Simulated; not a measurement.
# GaH₄+ (singlet): one geometry, many settings at scale of all distances = 0.880

Aim: run GaH₄+ (singlet) at one geometry under a spread of methods and options, and see what each costs and gives.

Method: the settings change from run to run; program: unnamed code, Gaussian basis.

13 further runs of the same task are left out: 6 for a known fault of the program, 7 that didn't finish.

### Step 1. What is computed

The geometry derives from a PBE0/def2-TZVP stationary point (not a proven minimum). All distances are scaled together. No spin-orbit coupling is included. The filled d shell of Ga may be among the frozen orbitals whatever the setting's name suggests; the logs give the count.

5 atoms, charge 1, spin multiplicity 1.

Atoms are counted from 1 here; the program's logs count them from 0.

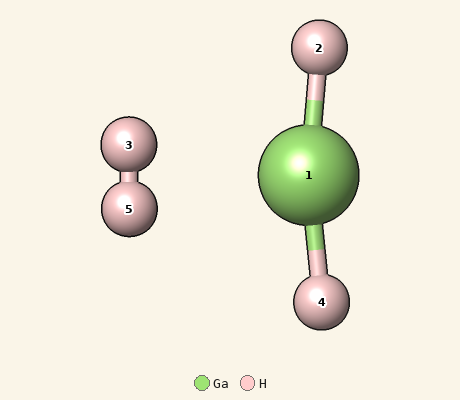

The geometry (gallium green, hydrogen pink); atoms are numbered from 1 in the order of the file.

### Step 2. CCSD on RHF/cc-pVDZ

The input, in.yaml:

```yaml
crystal:
  periodic: [false, false, false]
  atoms:
    - {symbol: Ga, position_ang: [0.000000, 0.000000, -0.048570]}
    - {symbol: H, position_ang: [0.000000, 1.338192, -0.174165]}
    - {symbol: H, position_ang: [0.000000, 0.336619, 1.854064]}
    - {symbol: H, position_ang: [0.000000, -1.338192, -0.174165]}
    - {symbol: H, position_ang: [0.000000, -0.336619, 1.854064]}
basis:
  gaussian: {orbitals: cc-pVDZ, point_charges: [{charge: -1.00, position_ang: [2.900, 0.539, 0.130]}]}
total_charge: 1
magnetization: {spin_polarized: false}
correlation: {method: ccsd, electrons: valence}
scf: {lower_state_search: full}
```

Launch:

```
> dft run in.yaml --threads 1 --pin off --events-out ev --progress --plain --max-ram 2393MiB
```

What it wrote:

```text
Functional definition: HF
  name "HF"
  cite "Fock, Z. Phys. 61, 126 (1930) doi:10.1007/BF01340294"
  parent pbe
  exchange = exact_x
  correlation = 0
492 factors; integrals over basis functions are off by at most 1.1e-3 eV
mean field evaluation 1: about -52391.5110 eV, gradient 9.3e0 eV
mean field evaluation 2: about -52391.5144 eV, gradient 9.3e0 eV
mean field evaluation 4: about -52391.9625 eV, gradient 1.7e-1 eV
mean field evaluation 8: about -52391.9621 eV, gradient 1.1e-5 eV
mean field -52391.96212937 eV, -1925.3690957068 hartree, gradient 1.1e-6 eV, S^2 0.000000; 0 other end points of the search recorded, 0 dependent functions left out
9 core orbitals not correlated: weight in the atoms' cores, before any rotation towards them, 1.000 or more for the frozen orbitals, at most 0.000 for the correlated occupied ones
reference -52391.96212937 eV, -1925.3690957068 hartree; 8, 8 occupied and 30, 30 virtual orbitals, 492 factors
second order -2.69688712 eV of doubles, -0.00000000 eV of singles
cycle   1  -3.14184590 eV  change   -4.4e-1 eV  update   5.1e-2
cycle   2  -3.32240087 eV  change   -1.8e-1 eV  update   1.5e-2
cycle   3  -3.33831159 eV  change   -1.6e-2 eV  update   4.7e-3
cycle   4  -3.33743741 eV  change    8.7e-4 eV  update   1.5e-3
cycle   5  -3.33745423 eV  change   -1.7e-5 eV  update   2.9e-4
cycle   6  -3.33741476 eV  change    3.9e-5 eV  update   6.7e-5
cycle   7  -3.33741457 eV  change    1.9e-7 eV  update   1.8e-5
Total energy: -52395.29954394 eV, -1925.4917434300 hartree
```

Run time: 0.42 s. Hardware: 1 thread of Arm Neoverse V2, shared host.

From the report: correlation -3.3374 eV; T1 0.007; largest double amplitude 0.04.

### Step 3. CCSD(T) on UHF/6-31G

in.yaml: that of step 2 with these lines changed.

```diff
@@ -9,6 +9,6 @@
 basis:
-  gaussian: {orbitals: cc-pVDZ, point_charges: [{charge: -1.00, position_ang: [2.900, 0.539, 0.130]}]}
+  gaussian: {orbitals: 6-31G}
 total_charge: 1
-magnetization: {spin_polarized: false}
-correlation: {method: ccsd, electrons: valence}
-scf: {lower_state_search: full}
+magnetization: {spin_polarized: true, initial_magnetization: 0}
+correlation: {method: ccsd_t, electrons: outside_noble_gas}
+output: {forces: true}
```

Launched as before.

What it wrote:

```text
Functional definition: HF
  name "HF"
  cite "Fock, Z. Phys. 61, 126 (1930) doi:10.1007/BF01340294"
  parent pbe
  exchange = exact_x
  correlation = 0
379 factors; integrals over basis functions are off by at most 1.3e-3 eV
mean field evaluation 1: about -52378.0484 eV, gradient 6.5e0 eV
mean field evaluation 2: about -52378.0471 eV, gradient 6.4e0 eV
mean field evaluation 4: about -52378.4105 eV, gradient 8.7e-1 eV
mean field evaluation 8: about -52378.4124 eV, gradient 4.4e-7 eV
mean field evaluation 16: about -52378.4124 eV, gradient 2.7e-3 eV
mean field -52378.41239435 eV, -1924.8711521292 hartree, gradient 2.3e-6 eV, S^2 0.000000; 1 other end points of the search recorded, 0 dependent functions left out
14 core orbitals not correlated: weight in the atoms' cores, before any rotation towards them, 0.989 or more for the frozen orbitals, at most 0.009 for the correlated occupied ones
reference -52378.41239435 eV, -1924.8711521292 hartree; 3, 3 occupied and 20, 20 virtual orbitals, 379 factors
second order -1.26505515 eV of doubles, -0.00000000 eV of singles
cycle   1  -1.58356685 eV  change   -3.2e-1 eV  update   4.1e-2
cycle   2  -1.72384181 eV  change   -1.4e-1 eV  update   1.5e-2
cycle   3  -1.72581169 eV  change   -2.0e-3 eV  update   3.0e-3
cycle   4  -1.72603840 eV  change   -2.3e-4 eV  update   7.0e-4
cycle   5  -1.72599858 eV  change    4.0e-5 eV  update   2.0e-4
cycle   6  -1.72597577 eV  change    2.3e-5 eV  update   3.2e-5
cycle   7  -1.72599030 eV  change   -1.5e-5 eV  update   8.4e-6
cycle   8  -1.72599141 eV  change   -1.1e-6 eV  update   2.4e-6
perturbative correction -0.01078918 eV, -0.0003964951 hartree
the calculation of the forces begins
Total energy: -52380.14917494 eV, -1924.9349776388 hartree
Atom 0 at     0.000000     0.000000    -0.048570 Å, force     0.000000    -0.000000    -0.393752 eV/Å
Atom 1 at     0.000000     1.338192    -0.174165 Å, force    -0.000000     4.842643    -0.581263 eV/Å
Atom 2 at     0.000000     0.336619     1.854064 Å, force    -0.000000     3.507199     0.778138 eV/Å
Atom 3 at     0.000000    -1.338192    -0.174165 Å, force    -0.000000    -4.842643    -0.581262 eV/Å
Atom 4 at     0.000000    -0.336619     1.854064 Å, force     0.000000    -3.507199     0.778138 eV/Å
Dipole moment:     0.000000    -0.000000     0.224529 e Å
```

Run time: 0.84 s. Hardware: 1 thread of Arm Neoverse V2, shared host.

From the report: ⟨S²⟩ of the determinant 0.000 (pure singlet: 0.00); correlation -1.7368 eV; T1 0.007; largest double amplitude 0.05.

### Step 4. CCSD(T)/def2-mTZVP

in.yaml: that of step 3 with these lines changed.

```diff
@@ -9,6 +9,7 @@
 basis:
-  gaussian: {orbitals: 6-31G}
+  gaussian: {orbitals: def2-mTZVP}
 total_charge: 1
-magnetization: {spin_polarized: true, initial_magnetization: 0}
+magnetization: {spin_polarized: false}
+hamiltonian: {xc: {name: PBE}, pseudopotentials: {relativity: scalar}}
 correlation: {method: ccsd_t, electrons: outside_noble_gas}
-output: {forces: true}
+accuracy: high
```

The command is unchanged.

What it wrote:

```text
Functional definition: PBE
  name "PBE"
  cite "Perdew, Burke & Ernzerhof, Phys. Rev. Lett. 77, 3865 (1996) doi:10.1103/PhysRevLett.77.3865"
  parent pbe
  parameter kappa = 0.804
  parameter beta = 0.06672455060314922
  exchange = pbe_x(kappa = kappa, mu = beta*pi^2/3)
  correlation = pbe_c(beta = beta)
887 factors; integrals over basis functions are off by at most 4.5e-9 eV
mean field evaluation 1: about -52833.1210 eV, gradient 3.0e1 eV
mean field evaluation 2: about -52833.1034 eV, gradient 3.0e1 eV
mean field evaluation 4: about -52834.5644 eV, gradient 6.0e0 eV
mean field evaluation 8: about -52834.6057 eV, gradient 1.8e-2 eV
mean field evaluation 16: about -52834.6057 eV, gradient 1.1e-7 eV
mean field -52834.60565591 eV, -1941.6359452728 hartree, gradient 3.8e-8 eV, S^2 0.000000; 0 other end points of the search recorded, 0 dependent functions left out
14 core orbitals not correlated: weight in the atoms' cores, before any rotation towards them, 0.990 or more for the frozen orbitals, at most 0.004 for the correlated occupied ones
reference -52797.07712752 eV, -1940.2567972921 hartree; 3, 3 occupied and 31, 31 virtual orbitals, 887 factors
second order -1.71776024 eV of doubles, -0.25450814 eV of singles
cycle   1  -2.30547312 eV  change   -3.4e-1 eV  update   4.0e-2
cycle   2  -2.43131264 eV  change   -1.3e-1 eV  update   1.2e-2
cycle   3  -2.43353256 eV  change   -2.2e-3 eV  update   1.9e-3
cycle   4  -2.43404244 eV  change   -5.1e-4 eV  update   6.7e-4
cycle   5  -2.43406416 eV  change   -2.2e-5 eV  update   1.9e-4
cycle   6  -2.43403940 eV  change    2.5e-5 eV  update   4.6e-5
cycle   7  -2.43404875 eV  change   -9.4e-6 eV  update   1.1e-5
cycle   8  -2.43404927 eV  change   -5.2e-7 eV  update   2.4e-6
cycle   9  -2.43404870 eV  change    5.6e-7 eV  update   5.5e-7
cycle  10  -2.43404874 eV  change   -3.3e-8 eV  update   1.4e-7
cycle  11  -2.43404874 eV  change   -6.1e-9 eV  update   3.8e-8
cycle  12  -2.43404875 eV  change   -4.8e-9 eV  update   1.5e-8
cycle  13  -2.43404875 eV  change    3.2e-9 eV  update   9.2e-9
cycle  14  -2.43404860 eV  change    1.5e-7 eV  update   4.5e-8
cycle  15  -2.43404856 eV  change    3.6e-8 eV  update   1.2e-8
cycle  16  -2.43404855 eV  change    9.3e-9 eV  update   2.9e-9
cycle  17  -2.43404855 eV  change   4.3e-10 eV  update  6.9e-10
perturbative correction -0.02223668 eV, -0.0008171828 hartree
Total energy: -52799.53341275 eV, -1940.3470641094 hartree
Relativity: scalar
```

Wall time 2.1 s (1 thread of Arm Neoverse V2, shared host).

From the report: correlation -2.4563 eV; T1 0.028; largest double amplitude 0.05. The orbitals are Kohn-Sham ones, so correlation energy and T1 don't compare with those on Hartree-Fock orbitals.

[end of part 1 of 2]
